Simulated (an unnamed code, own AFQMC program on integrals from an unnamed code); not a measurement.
# N2H (doublet): quantum Monte Carlo beside coupled cluster at distance N1–N2 = 1.432 Å, cc-pVDZ, part 2 of 2

unnamed code, Gaussian basis, and an in-house AFQMC program on its integrals; all values are calculated; cc-pVDZ, frozen cores. The steps go on from the part before.

### 10 Phaseless AFQMC, single-determinant trial on ROHF

It reads the integrals that the CCSD(T) run on this determinant wrote.

Run with:

```sh
$ afqmc ham --method phaseless --trial hf --walkers 120 --populations 1 --least-time 40 --time-step 0.005 --steps-per-block 20 --equilibration-blocks 112 --max-blocks 600 --target-error 0.0012000000000000001 --factor-cut 1e-05 --start spin_pure --seed 870 --taylor-order 6
```

Log:

```text
orbitals 31  electrons 6 5  factors 228 of 320
reference energy -109.34205773 Eh
CCSD correlation -0.35154205 Eh in 16 cycles, weight of the determinant in the CISD state 0.8283
energy of the start -109.342060 Eh
 block  time / (1/Eh)  mean weight  energy / Eh
     1     0.100  1.0000  -109.428913
     2     0.200  1.0024  -109.489087
     3     0.300  1.0046  -109.523191
     4     0.400  1.0009  -109.574140
     5     0.500  1.0021  -109.590862
     6     0.600  1.0028  -109.645774
     7     0.700  1.0022  -109.638986
     8     0.800  1.0004  -109.646447
     9     0.900  1.0016  -109.652374
    10     1.000  1.0004  -109.650939
    18     1.800  0.9983  -109.678461
    35     3.500  1.0004  -109.745540
    52     5.200  0.9995  -109.654809
    69     6.900  1.0007  -109.706364
    86     8.600  0.9984  -109.687442
   103    10.300  0.9997  -109.695630
   120    12.000  0.9979  -109.688097
   137    13.700  0.9997  -109.761623
   154    15.400  0.9998  -109.734057
   171    17.100  1.0003  -109.708650
   188    18.800  0.9963  -109.652100
   205    20.500  1.0004  -109.687912
   222    22.200  0.9986  -109.686593
   239    23.900  1.0001  -109.689305
   256    25.600  1.0000  -109.668832
   273    27.300  1.0008  -109.666863
   290    29.000  0.9975  -109.734127
   307    30.700  0.9984  -109.677114
   324    32.400  1.0005  -109.644986
   341    34.100  0.9971  -109.717223
   358    35.800  1.0006  -109.676918
   375    37.500  1.0003  -109.692512
   392    39.200  1.0033  -109.718945
   409    40.900  1.0009  -109.644036
   426    42.600  1.0001  -109.717327
   443    44.300  0.9989  -109.661990
   460    46.000  0.9989  -109.641477
   477    47.700  0.9974  -109.668193
   494    49.400  0.9984  -109.725318
   511    51.100  0.9997  -109.683317
   528    52.800  1.0005  -109.683359
   545    54.500  1.0004  -109.728057
   562    56.200  1.0014  -109.711819
   579    57.900  1.0003  -109.645811
   596    59.600  1.0004  -109.691140
   613    61.300  0.9979  -109.706282
   630    63.000  1.0023  -109.694822
   647    64.700  0.9992  -109.838125
   664    66.400  1.0023  -109.934538
   681    68.100  1.0014  -109.679446
   698    69.800  1.0015  -109.738805
blocks merged  error / Eh  count
     1  0.002003  600
     2  0.002692  300
     4  0.003562  150
     8  0.004542  75
    16  0.005391  37
    32  0.005690  18
    64  0.006999  9
energy -109.709947 +/- 0.005690 Eh
```

Energy -2985.3597 ± 0.1548 eV. The run doesn't count as converged. Caveats: constraint bias not in the error; error above the target. The error still grows with block length (0.1467 to 0.1904 eV), so the bar may be too small.

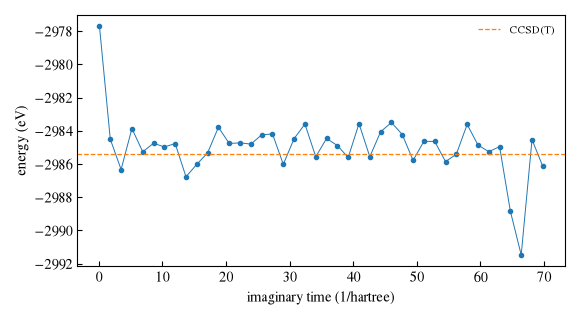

Block energies along the walk.

### 11 Free-projection AFQMC, CISD trial on ROHF

It reads the integrals that the CCSD(T) run on this determinant wrote.

Run with:

```sh
$ afqmc ham --method free --trial cisd --walkers 60 --time-step 0.03 --max-blocks 80 --target-error 0.0004 --factor-cut 1e-05 --seed 4483 --times 0,0.21,0.42,0.81,1.2,1.8,2.4,3 --taylor-order 8
```

Log:

```text
orbitals 31  electrons 6 5  factors 228 of 320
reference energy -109.34205773 Eh
CCSD correlation -0.35154205 Eh in 16 cycles, weight of the determinant in the CISD state 0.8283
repeat  energy at the last time / Eh  error
    10  -109.705939  0.003208
    20  -109.711085  0.003159
    30  -109.710437  0.002416
    40  -109.710138  0.002076
    50  -109.711061  0.001847
    60  -109.711306  0.001644
    70  -109.711323  0.001495
    80  -109.712325  0.001451
time / (1/Eh)  energy / Eh  error  mean overlap
  0.00  -109.693565  0.000481  1.2071
  0.21  -109.703973  0.000591  1.1978
  0.42  -109.707917  0.000557  1.2032
  0.81  -109.711495  0.000731  1.1936
  1.20  -109.711518  0.000655  1.2028
  1.80  -109.713277  0.000958  1.2029
  2.40  -109.714302  0.001451  1.2220
  3.00  -109.712325  0.001451  1.2254
energy -109.712325 +/- 0.001451 Eh
```

Hardware: 1 thread of AMD EPYC 7R43 (Zen 3), shared host.

Energy -2985.4244 ± 0.0395 eV. The run doesn't count as converged. Caveats: remainder of the start not in the error; error above the target.

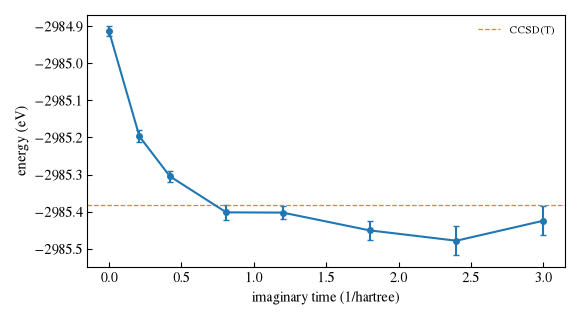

Energy against projection time, with error bars.

### 12 CCSD(T) on UHF

The input, in.yaml:

```yaml
crystal:
  periodic: [false, false, false]
  atoms:
    - {symbol: N, position_ang: [0.000000, -0.152222, 0.657588]}
    - {symbol: N, position_ang: [0.000000, 0.103073, -0.751471]}
    - {symbol: H, position_ang: [0.000000, 0.682985, 1.304633]}
basis:
  gaussian: {orbitals: cc-pVDZ}
magnetization: {spin_polarized: true, initial_magnetization: 1}
correlation: {method: ccsd_t, electrons: outside_noble_gas, hamiltonian_folder: ham}
```

Run with:

```sh
$ dft run in.yaml --threads 1 --pin off --events-out ev --progress --plain --max-ram 1382MiB
```

Log:

```text
Functional definition: HF
  name "HF"
  cite "Fock, Z. Phys. 61, 126 (1930) doi:10.1007/BF01340294"
  parent pbe
  exchange = exact_x
  correlation = 0
320 factors; integrals over basis functions are off by at most 1.1e-3 eV
mean field evaluation 1: about -2974.4460 eV, gradient 1.1e1 eV
mean field evaluation 2: about -2974.4488 eV, gradient 1.1e1 eV
mean field evaluation 4: about -2975.3069 eV, gradient 4.1e0 eV
mean field evaluation 8: about -2975.4605 eV, gradient 9.6e-1 eV
mean field evaluation 16: about -2976.7497 eV, gradient 6.6e-5 eV
mean field evaluation 32: about -2971.7436 eV, gradient 7.1e0 eV
mean field evaluation 64: about -2975.4590 eV, gradient 1.1e-3 eV
mean field evaluation 96: about -2975.9694 eV, gradient 1.7e0 eV
mean field evaluation 128: about -2974.2983 eV, gradient 1.4e-1 eV
mean field evaluation 160: about -2974.2136 eV, gradient 2.2e-1 eV
mean field evaluation 192: about -2974.2552 eV, gradient 4.0e-1 eV
mean field evaluation 224: about -2976.0344 eV, gradient 2.2e-6 eV
mean field -2976.74971574 eV, -109.3935343401 hartree, gradient 1.5e-6 eV, S^2 1.489338; 6 other end points of the search recorded, 0 dependent functions left out
determinant -2976.74971574 eV, -109.3935343401 hartree, with singles and doubles -2984.88701724 eV, -109.6925746544 hartree
determinant -2976.03437770 eV, -109.3672461519 hartree, with singles and doubles -2984.74818938 eV, -109.6874728247 hartree
determinant -2974.69078413 eV, -109.3178699988 hartree, with singles and doubles -2983.03697838 eV, -109.6245869806 hartree
determinant -2974.29885623 eV, -109.3034669142 hartree, with singles and doubles -2981.59502003 eV, -109.5715959884 hartree
determinant -2976.74971574 eV, -109.3935343401 hartree, with singles and doubles -2984.93430721 eV, -109.6943125290 hartree
determinant -2976.03437770 eV, -109.3672461519 hartree, with singles and doubles -2984.84379077 eV, -109.6909861110 hartree
determinant -2975.45904671 eV, -109.3461031280 hartree, with singles and doubles -2984.91069710 eV, -109.6934448731 hartree
determinant -2975.45904671 eV, -109.3461031280 hartree, with singles and doubles -2984.91081323 eV, -109.6934491408 hartree
2 core orbitals not correlated: weight in the atoms' cores, before any rotation towards them, 1.000 or more for the frozen orbitals, at most 0.000 for the correlated occupied ones
reference -2976.74971574 eV, -109.3935343401 hartree; 6, 5 occupied and 25, 26 virtual orbitals, 320 factors
second order -6.71639047 eV of doubles, -0.00000000 eV of singles
cycle   1  -8.18459147 eV  change    6.0e-9 eV  update   2.5e-6
perturbative correction -0.37598786 eV, -0.0138172988 hartree
Total energy: -2985.31029506 eV, -109.7081298276 hartree
```

It took 2.4 s on 1 thread of AMD EPYC 7R43 (Zen 3), shared host.

From the report: ⟨S²⟩ of the determinant 1.489 (pure doublet: 0.75); correlation -8.5606 eV; T1 0.086; largest double amplitude 0.22. The determinant is far from a pure spin state, so its energy mixes those of several spin states (harmless only where they are near-degenerate, as at dissociation).

This run also writes the integrals to the folder ham.

### 13 CCSDT(Q) on UHF

in.yaml, as its differences from that of step 12:

```diff
@@ -9,2 +9,2 @@
 magnetization: {spin_polarized: true, initial_magnetization: 1}
-correlation: {method: ccsd_t, electrons: outside_noble_gas, hamiltonian_folder: ham}
+correlation: {method: ccsdt_q, electrons: outside_noble_gas}
```

Same command.

Log:

```text
Functional definition: HF
  name "HF"
  cite "Fock, Z. Phys. 61, 126 (1930) doi:10.1007/BF01340294"
  parent pbe
  exchange = exact_x
  correlation = 0
588 factors; integrals over basis functions are off by at most 1.9e-7 eV
mean field evaluation 1: about -2974.4460 eV, gradient 1.1e1 eV
mean field evaluation 2: about -2974.4488 eV, gradient 1.1e1 eV
mean field evaluation 4: about -2975.3069 eV, gradient 4.1e0 eV
mean field evaluation 8: about -2975.4606 eV, gradient 9.6e-1 eV
mean field evaluation 16: about -2976.7497 eV, gradient 6.6e-5 eV
mean field evaluation 32: about -2971.7437 eV, gradient 7.1e0 eV
mean field evaluation 64: about -2975.4591 eV, gradient 1.1e-3 eV
mean field evaluation 96: about -2975.9694 eV, gradient 1.7e0 eV
mean field evaluation 128: about -2974.2983 eV, gradient 1.4e-1 eV
mean field evaluation 160: about -2974.2137 eV, gradient 2.2e-1 eV
mean field evaluation 192: about -2974.2553 eV, gradient 4.0e-1 eV
mean field evaluation 224: about -2976.0344 eV, gradient 2.2e-6 eV
mean field -2976.74974252 eV, -109.3935353243 hartree, gradient 1.5e-6 eV, S^2 1.489339; 6 other end points of the search recorded, 0 dependent functions left out
determinant -2976.74974252 eV, -109.3935353243 hartree, with singles and doubles -2984.88703750 eV, -109.6925753990 hartree
determinant -2976.03441133 eV, -109.3672473880 hartree, with singles and doubles -2984.74821207 eV, -109.6874736586 hartree
determinant -2974.69082162 eV, -109.3178713768 hartree, with singles and doubles -2983.03700763 eV, -109.6245880552 hartree
determinant -2974.29889187 eV, -109.3034682241 hartree, with singles and doubles -2981.59504697 eV, -109.5715969784 hartree
determinant -2976.74974252 eV, -109.3935353243 hartree, with singles and doubles -2984.93432579 eV, -109.6943132115 hartree
determinant -2976.03441133 eV, -109.3672473880 hartree, with singles and doubles -2984.84381154 eV, -109.6909868745 hartree
determinant -2975.45907247 eV, -109.3461040747 hartree, with singles and doubles -2984.91071749 eV, -109.6934456225 hartree
determinant -2975.45907247 eV, -109.3461040747 hartree, with singles and doubles -2984.91083198 eV, -109.6934498300 hartree
2 core orbitals not correlated: weight in the atoms' cores, before any rotation towards them, 1.000 or more for the frozen orbitals, at most 0.000 for the correlated occupied ones
reference -2976.74974252 eV, -109.3935353243 hartree; 6, 5 occupied and 25, 26 virtual orbitals, 588 factors
second order -6.71639521 eV of doubles, -0.00000000 eV of singles
cycle   1  -7.21333965 eV  change   -5.0e-1 eV  update   1.0e-1
cycle   2  -7.70552352 eV  change   -4.9e-1 eV  update   5.5e-2
cycle   3  -8.12693871 eV  change   -4.2e-1 eV  update   5.2e-2
cycle   4  -8.26036665 eV  change   -1.3e-1 eV  update   3.7e-2
cycle   5  -8.44605756 eV  change   -1.9e-1 eV  update   2.7e-2
cycle   6  -8.59747531 eV  change   -1.5e-1 eV  update   1.6e-2
cycle   7  -8.62090729 eV  change   -2.3e-2 eV  update   8.3e-3
cycle   8  -8.64535530 eV  change   -2.4e-2 eV  update   5.9e-3
cycle   9  -8.66184204 eV  change   -1.6e-2 eV  update   4.3e-3
cycle  10  -8.65185394 eV  change    1.0e-2 eV  update   3.1e-3
cycle  11  -8.66593526 eV  change   -1.4e-2 eV  update   1.9e-3
cycle  12  -8.66461510 eV  change    1.3e-3 eV  update   9.6e-4
cycle  13  -8.66453971 eV  change    7.5e-5 eV  update   5.3e-4
cycle  14  -8.66528904 eV  change   -7.5e-4 eV  update   3.1e-4
cycle  15  -8.66555531 eV  change   -2.7e-4 eV  update   1.8e-4
cycle  16  -8.66565004 eV  change   -9.5e-5 eV  update   9.3e-5
cycle  17  -8.66575645 eV  change   -1.1e-4 eV  update   4.7e-5
cycle  18  -8.66576263 eV  change   -6.2e-6 eV  update   2.8e-5
cycle  19  -8.66578796 eV  change   -2.5e-5 eV  update   1.5e-5
cycle  20  -8.66577192 eV  change    1.6e-5 eV  update   8.0e-6
cycle  21  -8.66575848 eV  change    1.3e-5 eV  update   4.8e-6
cycle  22  -8.66575237 eV  change    6.1e-6 eV  update   3.3e-6
cycle  23  -8.66575471 eV  change   -2.3e-6 eV  update   2.2e-6
cycle  24  -8.66575838 eV  change   -3.7e-6 eV  update   1.7e-6
cycle  25  -8.66576337 eV  change   -5.0e-6 eV  update   1.2e-6
cycle  26  -8.66576515 eV  change   -1.8e-6 eV  update   8.5e-7
cycle  27  -8.66576594 eV  change   -7.9e-7 eV  update   6.0e-7
cycle  28  -8.66576748 eV  change   -1.5e-6 eV  update   4.2e-7
cycle  29  -8.66576837 eV  change   -8.8e-7 eV  update   2.9e-7
cycle  30  -8.66576912 eV  change   -7.6e-7 eV  update   1.7e-7
perturbative correction -0.06822130 eV, -0.0025070864 hartree
Total energy: -2985.48373294 eV, -109.7145035521 hartree
```

It took 17 s on 1 thread of AMD EPYC 7R43 (Zen 3), shared host; peak memory 0.27 GiB.

From the report: ⟨S²⟩ of the determinant 1.489 (pure doublet: 0.75); correlation -8.7340 eV; T1 0.102; largest double amplitude 0.29. The determinant is far from a pure spin state, so its energy mixes those of several spin states (harmless only where they are near-degenerate, as at dissociation).

### 14 Phaseless AFQMC, CISD trial on UHF

It reads the integrals that the CCSD(T) run on this determinant wrote.

Run with:

```sh
$ afqmc ham --method phaseless --trial cisd --walkers 60 --populations 1 --least-time 40 --time-step 0.005 --steps-per-block 50 --equilibration-blocks 28 --max-blocks 300 --target-error 0.0004 --factor-cut 1e-05 --start spin_pure --seed 7200 --release-times 0.24,0.51,0.99,1.62,2.4 --release-step 0.03 --release-every 4 --taylor-order 6
```

Log:

```text
orbitals 31  electrons 6 5  factors 228 of 320
reference energy -109.39353434 Eh
CCSD correlation -0.30077820 Eh in 17 cycles, weight of the determinant in the CISD state 0.7163
energy of the start -109.636628 Eh
 block  time / (1/Eh)  mean weight  energy / Eh
     1     0.250  0.9972  -109.667091
     2     0.500  0.9991  -109.693946
     3     0.750  1.0000  -109.702585
     4     1.000  0.9984  -109.697930
     5     1.250  1.0031  -109.696532
     6     1.500  0.9996  -109.693332
     7     1.750  0.9994  -109.704085
     8     2.000  1.0003  -109.698169
     9     2.250  1.0015  -109.692171
    10     2.500  0.9997  -109.687291
    17     4.250  1.0026  -109.711135
    25     6.250  0.9977  -109.703547
    33     8.250  0.9982  -109.742511
    41    10.250  0.9973  -109.714200
    49    12.250  1.0001  -109.719864
    57    14.250  0.9986  -109.726470
    65    16.250  0.9979  -109.719494
    73    18.250  1.0013  -109.713926
    81    20.250  0.9989  -109.698178
    89    22.250  0.9979  -109.710415
    97    24.250  1.0016  -109.702156
   105    26.250  0.9998  -109.715597
   113    28.250  1.0006  -109.701435
   121    30.250  1.0002  -109.688715
   129    32.250  0.9969  -109.716526
   137    34.250  0.9997  -109.725517
   145    36.250  0.9995  -109.719099
   153    38.250  0.9977  -109.712073
   161    40.250  1.0007  -109.719312
   169    42.250  1.0027  -109.721924
   177    44.250  1.0005  -109.714051
   185    46.250  1.0004  -109.696779
   193    48.250  0.9982  -109.728168
   201    50.250  0.9981  -109.701999
   209    52.250  0.9993  -109.715392
   217    54.250  1.0036  -109.713050
   225    56.250  1.0057  -109.696177
   233    58.250  0.9968  -109.702988
   241    60.250  0.9999  -109.714631
   249    62.250  0.9989  -109.724631
   257    64.250  1.0011  -109.732535
   265    66.250  1.0021  -109.710877
   273    68.250  1.0008  -109.715635
   281    70.250  0.9994  -109.721385
   289    72.250  1.0029  -109.706692
   297    74.250  0.9947  -109.729121
   305    76.250  0.9950  -109.707334
   313    78.250  1.0026  -109.730060
   321    80.250  0.9982  -109.705085
blocks merged  error / Eh  count
     1  0.000742  300
     2  0.000903  150
     4  0.001072  75
     8  0.001209  37
    16  0.000976  18
    32  0.001130  9
released: time / (1/Eh)  energy / Eh  error  mean overlap
  0.24  -109.713567  0.001292  0.9985
  0.51  -109.712573  0.001300  1.0046
  0.99  -109.713850  0.001959  0.9961
  1.62  -109.714867  0.001967  1.0004
  2.40  -109.716772  0.002164  0.9641
energy -109.713707 +/- 0.001209 Eh
```

Energy -2985.4621 ± 0.0329 eV. The run doesn't count as converged. Caveats: constraint bias not in the error; error above the target.

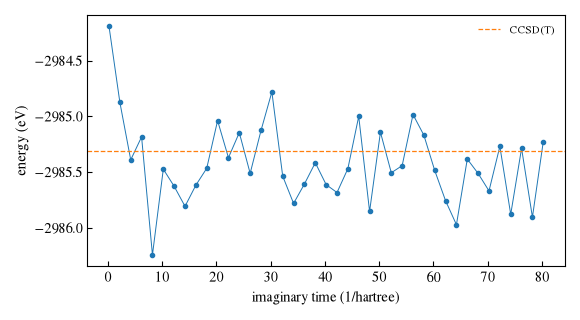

Block energies along the walk.

### 15 Phaseless AFQMC, single-determinant trial on UHF

It reads the integrals that the CCSD(T) run on this determinant wrote.

Run with:

```sh
$ afqmc ham --method phaseless --trial hf --walkers 120 --populations 1 --least-time 40 --time-step 0.005 --steps-per-block 20 --equilibration-blocks 112 --max-blocks 600 --target-error 0.0012000000000000001 --factor-cut 1e-05 --start spin_pure --seed 870 --taylor-order 6
```

Log:

```text
orbitals 31  electrons 6 5  factors 228 of 320
reference energy -109.39353434 Eh
CCSD correlation -0.30077820 Eh in 17 cycles, weight of the determinant in the CISD state 0.7163
energy of the start -109.412334 Eh
 block  time / (1/Eh)  mean weight  energy / Eh
     1     0.100  0.9998  -109.490960
     2     0.200  1.0024  -109.547841
     3     0.300  1.0041  -109.575642
     4     0.400  1.0005  -109.606423
     5     0.500  1.0018  -109.620781
     6     0.600  1.0026  -109.672700
     7     0.700  1.0019  -109.662059
     8     0.800  1.0004  -109.673131
     9     0.900  1.0019  -109.688232
    10     1.000  1.0004  -109.681182
    18     1.800  0.9990  -109.704040
    35     3.500  1.0013  -109.739132
    52     5.200  0.9997  -109.675740
    69     6.900  1.0000  -109.697910
    86     8.600  0.9994  -109.697207
   103    10.300  0.9914  -109.709840
   120    12.000  0.9990  -109.735606
   137    13.700  0.9990  -109.735054
   154    15.400  0.9998  -109.758064
   171    17.100  1.0011  -109.746195
   188    18.800  0.9970  -109.691236
   205    20.500  1.0006  -109.687648
   222    22.200  0.9988  -109.692466
   239    23.900  1.0008  -109.687886
   256    25.600  1.0003  -109.683831
   273    27.300  1.0010  -109.686205
   290    29.000  0.9973  -109.706933
   307    30.700  1.0000  -109.696142
   324    32.400  1.0009  -109.698437
   341    34.100  0.9974  -109.698921
   358    35.800  0.9993  -109.691644
   375    37.500  1.0001  -109.706421
   392    39.200  1.0019  -109.701553
   409    40.900  1.0018  -109.699155
   426    42.600  0.9975  -109.725484
   443    44.300  0.9987  -109.700336
   460    46.000  0.9999  -109.665815
   477    47.700  0.9982  -109.670265
   494    49.400  0.9985  -109.720405
   511    51.100  1.0000  -109.710139
   528    52.800  0.9999  -109.721288
   545    54.500  1.0002  -109.712036
   562    56.200  1.0003  -109.704251
   579    57.900  1.0001  -109.694874
   596    59.600  1.0005  -109.732719
   613    61.300  0.9995  -109.735492
   630    63.000  1.0024  -109.704959
   647    64.700  1.0008  -109.733148
   664    66.400  1.0016  -109.713904
   681    68.100  1.0008  -109.684686
   698    69.800  1.0007  -109.695531
blocks merged  error / Eh  count
     1  0.001037  600
     2  0.001369  300
     4  0.001735  150
     8  0.002125  75
    16  0.002433  37
    32  0.002344  18
    64  0.001620  9
energy -109.711348 +/- 0.002433 Eh
```

Hardware: 1 thread of AMD EPYC 7R43 (Zen 3), shared host.

Energy -2985.3979 ± 0.0662 eV. Caveats: constraint bias not in the error; error above the target.

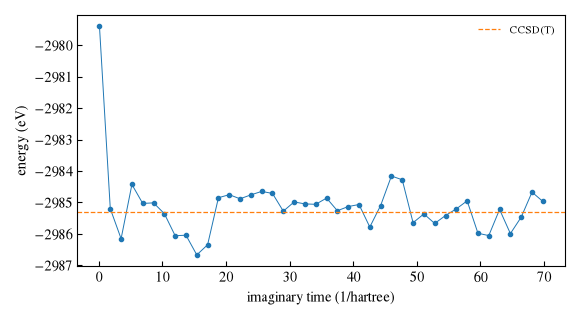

Block energies along the walk.

### 16 Free-projection AFQMC, CISD trial on UHF

It reads the integrals that the CCSD(T) run on this determinant wrote.

Run with:

```sh
$ afqmc ham --method free --trial cisd --walkers 60 --time-step 0.03 --max-blocks 80 --target-error 0.0004 --factor-cut 1e-05 --seed 4483 --times 0,0.21,0.42,0.81,1.2,1.8,2.4,3 --taylor-order 8
```

Log:

```text
orbitals 31  electrons 6 5  factors 228 of 320
reference energy -109.39353434 Eh
CCSD correlation -0.30077820 Eh in 17 cycles, weight of the determinant in the CISD state 0.7163
repeat  energy at the last time / Eh  error
    10  -109.711221  0.005334
    20  -109.714683  0.003920
    30  -109.712523  0.003151
    40  -109.712238  0.002509
    50  -109.711871  0.002139
    60  -109.711710  0.001949
    70  -109.711083  0.001720
    80  -109.712172  0.001640
time / (1/Eh)  energy / Eh  error  mean overlap
  0.00  -109.694379  0.000625  1.3959
  0.21  -109.703109  0.000733  1.3908
  0.42  -109.706521  0.000719  1.3956
  0.81  -109.709571  0.001056  1.3906
  1.20  -109.710708  0.000966  1.3971
  1.80  -109.712932  0.001281  1.3943
  2.40  -109.712618  0.001423  1.4304
  3.00  -109.712172  0.001640  1.4291
energy -109.712172 +/- 0.001640 Eh
```

Energy -2985.4203 ± 0.0446 eV. The run doesn't count as converged. Caveats: remainder of the start not in the error; start is not spin pure; error above the target.

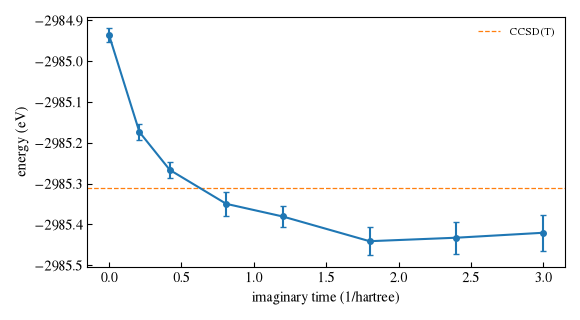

Energy against projection time, with error bars.

### 17 All levels side by side

On the UHF determinant, counted from CCSDT(Q) (a yardstick, not exact):

```tsv
level	energy (eV)	from CCSDT(Q) (kJ/mol)	statistical error (kJ/mol)
HF	-2976.7497	+842.7	
MP2	-2983.4661	+194.7	
CCSD	-2984.9343	+53.0	
CCSD(T)	-2985.3103	+16.7	
CCSDT(Q)	-2985.4837	0.0	
Phaseless AFQMC, single-determinant trial, step 0.005, 120 walkers	-2985.3979	+8.3	6.4
```

The functionals' totals stand on their own zeros and serve differences with other points: PBE -2989.433 eV; r2SCAN -2991.040 eV; PBE0 -2989.065 eV; B3LYP -2992.559 eV; wB97M-V -2991.466 eV; B2PLYP -2989.603 eV.

### 18 What came out

The summary covers parts 1 to 2.

```
                                                      quantity              value
                                  CCSD(T) on UHF from CCSDT(Q)       +16.7 kJ/mol
Phaseless AFQMC, single-determinant trial on UHF from CCSDT(Q)  +8.3 ± 6.4 kJ/mol
```

**Reading.** Error bars are statistical and leave out the constraint, the time step and what remains of the start.
